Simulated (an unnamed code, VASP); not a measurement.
# C (Graphite 3R) in two plane-wave programs

Aim: how closely do two programs agree when they are given the same cell, functional and k mesh? The cell is taken from a series of runs on this material, whose earlier steps may have relaxed or scaled it; both programs get it as it stands.

Main program and level: unnamed code; plane waves, with VASP 6.6.1 beside it; single point at r2SCAN.

## 1. The starting structure

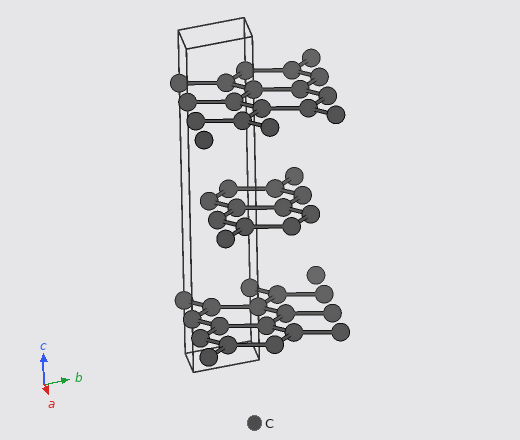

Start, viewed slightly off an axis; carbon dark grey. 3×2×1 cells are drawn. This picture shows the conventional cell, with its axes. Bonds to atoms that aren't drawn are left out. Some periodic images of atoms are drawn too.

## 2. The unnamed code: single point, r2SCAN

The unnamed code runs on its default PAW (the set named soft_2) files.

With cell and atoms fixed, the geometry can't cause a difference; cores, projectors, grids and the points listed under the comparison can.

Input file input.yaml:

```yaml
crystal:
  lattice:
    - [1.2280287114, 0.7090027071, 3.3470114498]
    - [-1.2280287114, 0.7090027071, 3.3470114498]
    - [0.0, -1.4180054142, 3.3470114498]
  atoms:
    - { symbol: C, position: [0.164, 0.164, 0.164] }
    - { symbol: C, position: [0.836, 0.836, 0.836] }
kpoints:
  mp_grid: { grid: [18, 18, 18] }
  band_path:
    path:
      - [[0.0, 0.0, 0.0], [0.5, 0.5, 0.5], [0.803418, 0.196582, 0.5]]
      - [[0.5, -0.196582, 0.196582], [0.5, 0.0, 0.0], [0.0, 0.0, 0.0], [0.348291, -0.348291, 0.0]]
      - [[0.651709, 0.0, 0.348291], [0.5, 0.0, 0.5]]
    npoints: 11
scf:
  occupations: { method: fermi_dirac, width: 0.05 }
  n_extra_bands: 12
hamiltonian:
  xc: r2scan
  pseudopotentials: { kind: paw }
output:
  forces: true
  stress: true
  dos:
    projected: true
    de: 0.05
    e_range: [-30, 12]
    nscf_kmesh: { grid: [26, 26, 26] }
  fatbands: true
```

Started as:

```bash
> dft run input.yaml --threads 4 --pin off --max-ram 12288MiB --backend cpu --events-out ev --progress --plain --runs-dir out
```

Numbers of over 12 decimals in the logs are rounded to 6 here.

The program printed:

```text
basis.fft_grid_basis auto: the FFT boxes are laid along the combinations [[1, 0, -1], [0, 1, -1], [0, 0, 1]] of the cell's own vectors, 2.456, 2.456 and 3.635 Å long. The dense box has 18×18×27 points. Along the cell's own vectors, as sized, it would have 27×27×27, 2.25 times as many. Of the 12 symmetry operations that the crystal satisfies within crystal.symmetry.tolerance (time reversal apart; of a slab, those that [...]
scf.n_extra_bands = 12 over 4 filled bands (N_el = 8.0): the run solves 16 bands
Engine: dft, x86_64-unknown-linux-gnu
Pseudopotentials: kind: paw
Pseudopotential: C, paw, valence charge 4, recommended cutoff 500 eV (meta_gga), C.paw
Functional definition: r2SCAN
  parameter k0 = 0.174
  parameter k1 = 0.065
  parameter a1 = 4.9479
  exchange = r2scan_x(k0 = k0, k1 = k1, a1 = a1)
  correlation = r2scan_c
Crystal: 2 atoms, lattice volume = 17.485 Å³
Basis set: ecut = 500 eV, 439 PW (Γ), FFT grids on a1−a3, a2−a3, a3, exchange–correlation on 72×72×108 points (64 copies of the dense FFT grid, shifted against one another)
Bands: 16, of which v1, the nominal top of the filled ones, is band 4 counted from 1 (3 counted from 0)
Symmetry: 12 space group operations
Space group: R-3m (ITA 166), of the structure as read, at distance tolerance 2.6e-5 Å
k-points: 580 of 5832
Non-local potential: C, projectors of the file, l = 0: 2, l = 1: 2, l = 2: 1
PAW form: soft (Blöchl's): semilocal exchange-correlation on the pseudo side does not see the compensation charge
PAW frozen core: C, regenerated for the run's functional (the file was generated under x = pbe(κ = 0.804, μ = 0.219515), c = pbe(β = 0.066725))
PAW one-centre angular grid: C, 302 points (default); XC on 239 of its mesh's 2573 points in the sphere
Initial density: superposition of atomic densities (neutral atoms: chi_scale 0, normalization atom), corrected by the library's trained network
Initial wavefunctions: pseudopotential atomic-orbital guess
Functional: x = r2scan, c = r2scan; τ floored in thin density (d = 2e-4 eV/Å³)
SCF iter   1: F=—  HF=-503.270923 eV  |F-HF|=—  |Δ(HF+E_count)|=         —  Δρ=7.36e-3  dr2=2.88e-3  dr2_τ=4.09e-1  ethr=1.77e-3  ⟨swp⟩=5.7  Hψ=46727  notcnv=0  defer=1851
preconditioner: auto → none  [insulator: Δε(μ)=0.794 eV  Ē_g=30.858 eV  σ=0.050 eV  W_gap=1.00  n_scr=2 (ndim 8)  ℏωp=25.1 eV  f_vac=0.003  D(μ)=0.00/eV (n_scr^D=0)  ε∞_Penn≈1.7]
SCF iter   2: F=—  HF=-503.308553 eV  |F-HF|=—  |Δ(HF+E_count)|=   3.76e-2  Δρ=4.73e-3  dr2=1.14e-3  dr2_τ=7.16e-5  ethr=3.60e-5  ⟨swp⟩=2.0  Hψ=19901  notcnv=0  defer=3300
SCF iter   3: F=—  HF=-503.308667 eV  |F-HF|=—  |Δ(HF+E_count)|=   1.14e-4  Δρ=1.75e-3  dr2=1.93e-4  dr2_τ=1.47e-5  ethr=1.43e-5  ⟨swp⟩=2.4  Hψ=8632  notcnv=0  defer=3300
SCF iter   4: F=—  HF=-503.308661 eV  |F-HF|=—  |Δ(HF+E_count)|=   5.54e-6  Δρ=2.51e-4  dr2=3.72e-6  dr2_τ=4.38e-7  ethr=2.42e-6  ⟨swp⟩=1.6  Hψ=6965  notcnv=0  defer=3300
SCF iter   5: F=—  HF=-503.308662 eV  |F-HF|=—  |Δ(HF+E_count)|=   1.01e-6  Δρ=7.66e-5  dr2=3.70e-7  dr2_τ=1.43e-8  ethr=4.65e-8  ⟨swp⟩=1.1  Hψ=6158  notcnv=0  defer=3300
SCF iter   6: F=-503.308662 eV  HF=-503.308662 eV  |F-HF|=2.12e-10  |Δ(HF+E_count)|=   8.68e-9  Δρ=4.78e-6  dr2=1.26e-9  dr2_τ=8.19e-11  ethr=1.25e-9  ⟨swp⟩=9.5  Hψ=48474  notcnv=0
SCF 1 converged in 6 iterations: F = -503.308662 eV  dr2 = 1.26e-9
  greatest PAW one-centre occupation: 0.687 electrons in one spin orbital (limit 2), on the C atom at site 1 (counted from 0), in its partial waves of l = 0
NSCF: frozen V_eff on 69 k-points
NSCF: frozen V_eff on 1652 k-points
SCF converged after 6 iterations
Free energy (F): -503.308662 eV
Harris-Foulkes:  -503.308662 eV  (|F-HF|=2.12e-10)
Internal energy: -503.308658 eV  (E = F + TS)
E sigma→0 (E₀):  -503.308660 eV
Entropy (-TS):   -0.000004 eV (-0.002 meV/atom)
Fermi energy:    7.059083 eV
--- Per-component energies (eV) ---
  E_band       = -21.530692
  E_kinetic    = 181.731612
  E_local      = -303.118596  (includes V_loc(G=0)·N_el)
  E_nonlocal   = 53.897708
  E_hartree    = 91.484500
  E_xc         = -94.465880
  E_vxc        = -130.814876  (∫ρ·V_xc dr)
  E_paw        = -201.743322  (= ΣΔE_a)
  E_vpaw       = -13.488257  (= ΣTr[D̂ρ^β])
  E_aug_tail   = 0.000010  (compensation charges beyond the density's cutoff)
  E_vtau       = 7.292874  (kinetic-family band-sum trace: ∫τ·v_τ [+ j·A + Jᵃ·Aᵃ] dr)
  E_ewald      = -231.045142
  E_core_change = -0.049547  (= ΣΔE_core)
  E_smearing   = -0.000004  (= −TS)
  E_closure    = 0.000000  (closes the sum)
  Σ components = -503.308662   (vs F -503.308662, Δ=0.00e0)
--- Forces (eV/Å), atoms counted from 1 ---
  atom   1  C      0.00000000     0.00000000     0.91580218
  atom   2  C     -0.00000000    -0.00000000    -0.91580218
  max |Σ_I F_I| component: 1.11e-16 eV/Å
--- Stress (GPa, compression-positive) ---
       -0.265416      -0.000000      -0.000000
       -0.000000      -0.265416       0.000000
       -0.000000       0.000000       1.080310
  P = ⅓ Tr σ = 0.1832 GPa (1.832 kbar)
--- Band table (eV; the first three rows and the last of 580) ---
  k-point 0: bands = [-13.9250, 0.0501, 3.8676, 3.8676, 11.4294, 15.8490, 15.8490, 19.4813, ... 8 higher]
  k-point 1: bands = [-13.8459, 0.1306, 3.5460, 3.7012, 11.5374, 15.8986, 16.1836, 19.1911, ... 8 higher]
  k-point 2: bands = [-13.6089, 0.3711, 2.6642, 3.2595, 11.8595, 15.9612, 17.1262, 18.3821, ... 8 higher]
  k-point 579: bands = [-13.6217, -2.0047, 3.8458, 3.8458, 15.8076, 15.8076, 18.2540, 19.5348, ... 8 higher]
```

The job ended after 8.6 s (4 threads of Intel Xeon Platinum 8488C (Sapphire Rapids), shared host; peak memory 0.67 GiB).

## 3. VASP: single point, r2SCAN

The same cell, functional, mesh and smearing now go to VASP, with its own data sets and cutoff.

Lines of VASP's logs that name or quote its potential files are left out.

Input file INCAR:

```
SYSTEM = C
PREC = Accurate
ENCUT = 520
EDIFF = 1E-06
NELM = 100
ISMEAR = -1
SIGMA = 0.05
LREAL = .FALSE.
ALGO = Normal
METAGGA = R2SCAN
LASPH = .TRUE.
NBANDS = 10
LORBIT = 11
LWAVE = .FALSE.
LCHARG = .FALSE.
KPAR = 4
ISIF = 2
```

Input file POSCAR:

```
C
1.0
    1.2280287114      0.7090027071      3.3470114498
   -1.2280287114      0.7090027071      3.3470114498
    0.0000000000     -1.4180054142      3.3470114498
C
2
Direct
    0.1640000000      0.1640000000      0.1640000000
    0.8360000000      0.8360000000      0.8360000000
```

Input file KPOINTS:

```
Automatic mesh
0
Gamma
18 18 18
0 0 0
```

Potentials, in the order of the species: C (PBE family, release 64).

Started as:

```bash
> mpirun -np 4 vasp_std
```

The program printed:

```text
[banner, memory and clock lines left out]
running    4 mpi-ranks, on    1 nodes
 distrk:  each k-point on    1 cores,    4 groups
 distr:  one band on    1 cores,    1 groups

 POSCAR found type information on POSCAR C
 POSCAR found :  1 types and       2 ions
|                                                                             |
|               ----> ADVICE to this user running VASP <----                  |
|                                                                             |
|     You enforced a specific xc type in the INCAR file but a different       |
|     [... a line on the potential file left out ...]
|     I HOPE YOU KNOW WHAT YOU ARE DOING!                                     |
|                                                                             |

 LDA part: xc-table for (None), standard interpolation
 POSCAR, INCAR and KPOINTS ok, starting setup
 FFT: planning ... GRIDC
 FFT: planning ... GRID_SOFT
 FFT: planning ... GRID
 WAVECAR not read
 entering main loop
       N       E                     dE             d eps       ncg     rms          rms(c)
DAV:   1     0.384407581288E+01    0.38441E+01   -0.47333E+03 11866   0.750E+02
DAV:   2    -0.221416776509E+02   -0.25986E+02   -0.24518E+02 15836   0.137E+02
DAV:   3    -0.227185167875E+02   -0.57684E+00   -0.57563E+00 14508   0.181E+01
DAV:   4    -0.227205628771E+02   -0.20461E-02   -0.20459E-02 13930   0.125E+00
DAV:   5    -0.227205708938E+02   -0.80166E-05   -0.80168E-05 14360   0.692E-02    0.585E+00
DAV:   6    -0.200673003949E+02    0.26533E+01   -0.59683E-01 13848   0.518E+00    0.417E+00
DAV:   7    -0.198447545876E+02    0.22255E+00   -0.79048E-01 12970   0.553E+00    0.115E+00
DAV:   8    -0.198471728674E+02   -0.24183E-02   -0.10348E-02 13088   0.819E-01    0.522E-01
DAV:   9    -0.198482810891E+02   -0.11082E-02   -0.75903E-04 12768   0.248E-01    0.317E-02
DAV:  10    -0.198482894105E+02   -0.83214E-05   -0.69412E-06 14390   0.271E-02    0.141E-02
DAV:  11    -0.198482945167E+02   -0.51062E-05   -0.27472E-06 12882   0.147E-02    0.646E-04
DAV:  12    -0.198482944631E+02    0.53661E-07   -0.21726E-08  8918   0.128E-03
   1 F= -.19848294E+02 E0= -.19848292E+02  d E =-.400058E-05
```

OUTCAR, selected parts (step 3):

```text
ion  position               nearest neighbor table
   1  0.164  0.164  0.164-   2 1.42   2 1.42   2 1.42
   2  0.836  0.836  0.836-   1 1.42   1 1.42   1 1.42

  LATTYP: Found a trigonal (rhomboedric) cell.
 ALAT       =     3.6350000000
 COS(alpha) =     0.7717355882

 Subroutine GETGRP returns: Found 12 space group operations
 (whereof 12 operations were pure point group operations)

The static configuration has the point symmetry D_3d.

 Found    580 irreducible k-points:

   k-points           NKPTS =    580   k-points in BZ     NKDIM =    580   number of bands    NBANDS=     10

   dimension x,y,z NGX =    28 NGY =   28 NGZ =   28
   dimension x,y,z NGXF=    56 NGYF=   56 NGZF=   56

   ENCUT  =  520.0 eV  38.22 Ry    6.18 a.u.   6.76  6.76  6.76*2*pi/ulx,y,z

   NELECT =       8.0000    total number of electrons

 k-points in reciprocal lattice and weights: Automatic mesh
   0.00000000  0.00000000  0.00000000       0.000
   0.05555556  0.00000000  0.00000000       0.001
   0.11111111  0.00000000  0.00000000       0.001
   0.16666667  0.00000000  0.00000000       0.001
   0.22222222  0.00000000  0.00000000       0.001
   0.27777778  0.00000000  0.00000000       0.001
   0.33333333  0.00000000  0.00000000       0.001
   0.38888889 -0.00000000  0.00000000       0.001
   0.44444444  0.00000000  0.00000000       0.001
[...]
-0.44444444  0.50000000  0.44444444       0.001
   0.50000000  0.50000000  0.50000000       0.000

 average (electrostatic) potential at core
       1 -52.8293       2 -52.8293

 E-fermi :   4.7192

 k-point     1 :       0.0000    0.0000    0.0000
  band No.  band energies     occupation
      1     -16.2587      2.00000
      2      -2.2872      2.00000
      3       1.5544      2.00000
      4       1.5544      2.00000
      5       9.1090      0.00000
      6      13.4764      0.00000
      7      13.4764      0.00000
      8      17.1516      0.00000
      9      18.0791      0.00000
    ...

 k-point     2 :       0.0556    0.0000    0.0000
  band No.  band energies     occupation
      1     -16.1794      2.00000
      2      -2.2068      2.00000
      3       1.2316      2.00000
      4       1.3870      2.00000
      5       9.2169      0.00000
      6      13.5293      0.00000
      7      13.8135      0.00000
      8      16.8605      0.00000
      9      18.2236      0.00000
    ...

 k-point     3 :       0.1111    0.0000    0.0000
  band No.  band energies     occupation
      1     -15.9421      2.00000
      2      -1.9665      2.00000
      3       0.3472      2.00000
      4       0.9430      2.00000
      5       9.5388      0.00000
      6      13.5999      0.00000
      7      14.7616      0.00000
      8      16.0505      0.00000
      9      18.6829      0.00000
    ...

  Total        0.0886538      0.0886538      0.1066679      0.0000000      0.0000000      0.0000000
  in kB        8.1234952      8.1234952      9.7741625      0.0000000      0.0000000      0.0000000
  external PRESSURE =       8.6737177 kB  Pullay stress =       0.0000000 kB

  energy-cutoff  :      520.00
  volume of cell :       17.48
      direct lattice vectors                 reciprocal lattice vectors
     1.228028711  0.709002707  3.347011450     0.407156604  0.235071975  0.099591333
    -1.228028711  0.709002707  3.347011450    -0.407156604  0.235071975  0.099591333
     0.000000000 -1.418005414  3.347011450     0.000000000 -0.470143950  0.099591333

 POSITION                                       TOTAL-FORCE (eV/Angst)
 -----------------------------------------------------------------------------------
      0.00000      0.00000      1.64673         0.000000      0.000000      0.906623
      0.00000      0.00000      8.39430         0.000000     -0.000000     -0.906623
 -----------------------------------------------------------------------------------
    total drift:                                0.000000     -0.000000      0.000000

  FREE ENERGIE OF THE ION-ELECTRON SYSTEM (eV)
  ---------------------------------------------------
  free  energy   TOTEN  =       -19.8482944631 eV

  energy  without entropy=      -19.8482904625  energy(sigma->0) =      -19.84829246

 total charge
# of ion       s       p       d       tot
------------------------------------------
    1        0.879   1.785   0.000   2.664
    2        0.879   1.785   0.000   2.664
--------------------------------------------------
tot          1.758   3.570   0.000   5.328

[... 3 further parts left out ...]
```

The run ends at a pressure of 0.87 GPa, with forces up to 0.91 eV/Å.

## 4. Differences

Known differences besides the PAW data sets themselves: VASP keeps PBE cores, the unnamed code makes them for the functional; the cutoff is 500 eV in the unnamed code and 520 eV in VASP. Total energies have different zeros and are not compared.

The two programs side by side:

| quantity | unnamed code | VASP | difference |
| --- | --- | --- | --- |
| pressure (GPa) | 0.18 | 0.87 | -0.68 |
| gap on the k mesh (eV) | 0.793 | 0.792 | +0.001 |

Forces (eV/Å; atoms numbered as in POSCAR):

| atom | unnamed code x, y, z | VASP x, y, z |
| --- | --- | --- |
| C1 | 0.000, 0.000, 0.916 | 0.000, 0.000, 0.907 |
| C2 | 0.000, 0.000, -0.916 | 0.000, 0.000, -0.907 |

The forces differ by 5.3 meV/Å r.m.s., which is 1.0 % of the r.m.s. force of 0.52 eV/Å (both taken over all components).

## 5. Summary of results

* r.m.s. force difference (single point, r2SCAN): 1.0 % of the r.m.s. force
* difference in pressure (single point, r2SCAN): -0.68 GPa

What this shows: The difference in pressure is -0.68 GPa (single point, r2SCAN), within the 1 GPa picked in this series as the mark of a large difference. Differences of this kind measure data sets and numerical settings, not the functional's error against experiment.

[Lines on the potential files, build, host, timing and source positions are cut from VASP's logs without a mark.]

[Logs are printed without paths, hosts, clocks, repeated set-up lines and the standing remarks that a program may print on its own settings, such as how far it seeks lower states.]

[Hosts, paths, dates, database ids (printed as entryN), source tags and the programs' standing remarks are cut or masked in the printed files.]
